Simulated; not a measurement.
# Atomic calculation, with input and output: Rf⁴⁺

- system: Rf⁴⁺ (Z = 104, 100 electrons) in the configuration [Rn] 5f14.
- method: scalar-relativistic Kohn-Sham, OLYP, spin-polarised, spherical densities, finite nucleus (the in-house radial solver)

**The input**
```
Z 104
configuration [Rn] 5f14
relativity scalar-relativistic
functional optx,lyp
spin polarised
nucleus finite rms 5.9532 fm
c 137.035999084
```

Energies in input and log are in hartree, lengths in bohr (the nuclear radius in fm).

Hardware: 1 thread of Arm Neoverse N1, 77 GiB of memory available, shared host.

The run was one of a batch that the task file lists, launched with:
```bash
python <driver script> task.json out
```

**Log**
```
1s      1   1.0000       -5794.11189528
2s      1   1.0000       -1140.23011978
2p      1   3.0000        -898.97103286
3s      1   1.0000        -299.95321005
3p      1   3.0000        -234.74519642
3d      1   5.0000        -188.70624001
4s      1   1.0000         -82.80136773
4p      1   3.0000         -61.61171026
4d      1   5.0000         -44.05971928
4f      1   7.0000         -26.76594298
5s      1   1.0000         -20.70766560
5p      1   3.0000         -13.81846144
5d      1   5.0000          -7.68161738
5f      1   7.0000          -2.08555446
6s      1   1.0000          -4.27824392
6p      1   3.0000          -2.63437500
1s      2   1.0000       -5794.11189528
2s      2   1.0000       -1140.23011978
2p      2   3.0000        -898.97103286
3s      2   1.0000        -299.95321005
3p      2   3.0000        -234.74519642
3d      2   5.0000        -188.70624001
4s      2   1.0000         -82.80136773
4p      2   3.0000         -61.61171026
4d      2   5.0000         -44.05971928
4f      2   7.0000         -26.76594298
5s      2   1.0000         -20.70766560
5p      2   3.0000         -13.81846144
5d      2   5.0000          -7.68161738
5f      2   7.0000          -2.08555446
6s      2   1.0000          -4.27824392
6p      2   3.0000          -2.63437500
Etot -38469.8354408174
Ekin 48110.04292425084
Encl -99875.62598754407
Eh 13899.402016202268
Exc -603.654393726432
err 1.0586440184524578e-08
it 16
```

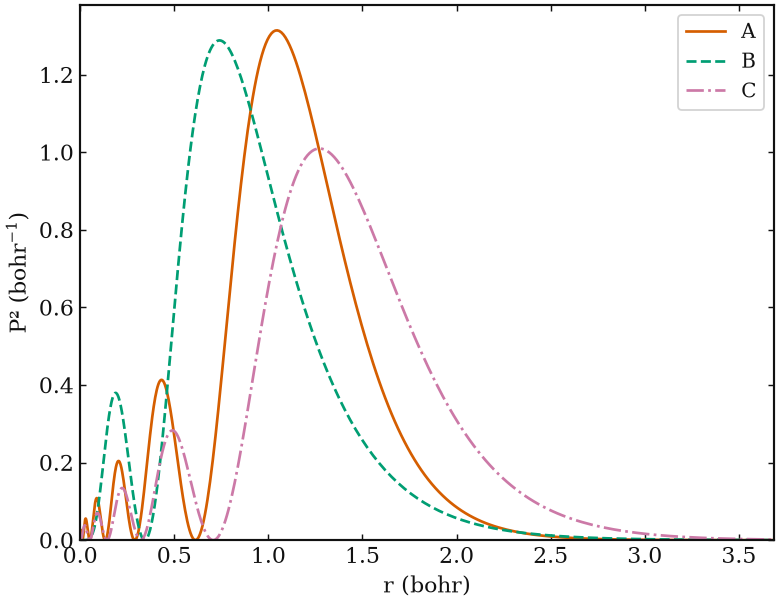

*The radial probability densities P² of 6p, 5f and 6s.*

A is 6s; B is 5f; C is 6p. 5f: outer maximum at 0.740 bohr, ⟨r⟩ = 0.927 bohr, 1 node, eigenvalue −56.8 eV; 6s: outer maximum at 1.04 bohr, ⟨r⟩ = 1.13 bohr, 5 nodes, eigenvalue −116.4 eV; 6p: outer maximum at 1.27 bohr, ⟨r⟩ = 1.42 bohr, 4 nodes, eigenvalue −71.7 eV. The innermost lobes are too small to be seen at this scale.

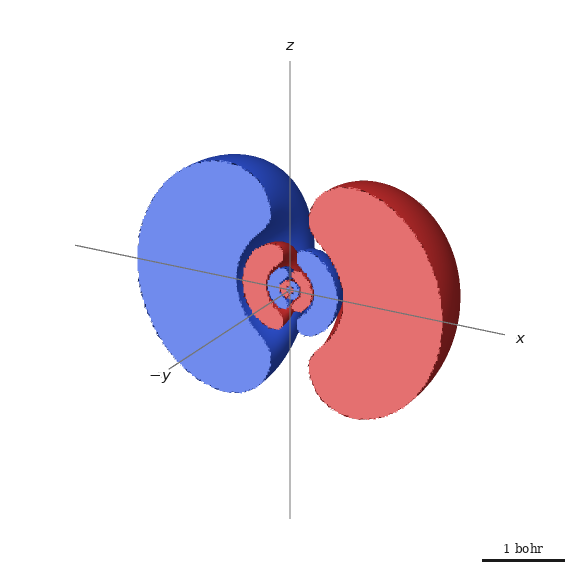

*The 6p(x) orbital. The radial function comes from the spherical calculation and is multiplied by a real spherical harmonic; the overall sign is chosen so that the largest lobe of P(r) is positive; at the scalar-relativistic level it is the large component. The surface of constant |ψ| that holds about 85 % of the electron is drawn, red where ψ is positive and blue where it is negative, with the half in front of the xz plane cut away and the cut face painted.*

It has the nodal plane yz and 4 radial nodes, at r = 0.0504, 0.143, 0.322 and 0.707 bohr. The outermost maximum of P² lies at 1.27 bohr, ⟨r⟩ = 1.42 bohr, 90 % of the charge lies within 2.03 bohr, and the eigenvalue is −71.7 eV, with 6 electrons in the shell.

**Summary**

| quantity | value |
| --- | --- |
| outcome | converged |
| total energy | −38469.8354 hartree |
| kinetic energy | 48110.0429 hartree |
| electron–nucleus energy | −99875.6260 hartree |
| Hartree energy | 13899.4020 hartree |
| exchange–correlation energy | −603.654394 hartree |
| radius at density 0.001 e/bohr³ | 3.05 bohr |
| SCF iterations | 16 |

Time and hardware: the run behind this needed 0.46 s on one thread of Arm Neoverse N1. The machine was shared, so the time is rough.
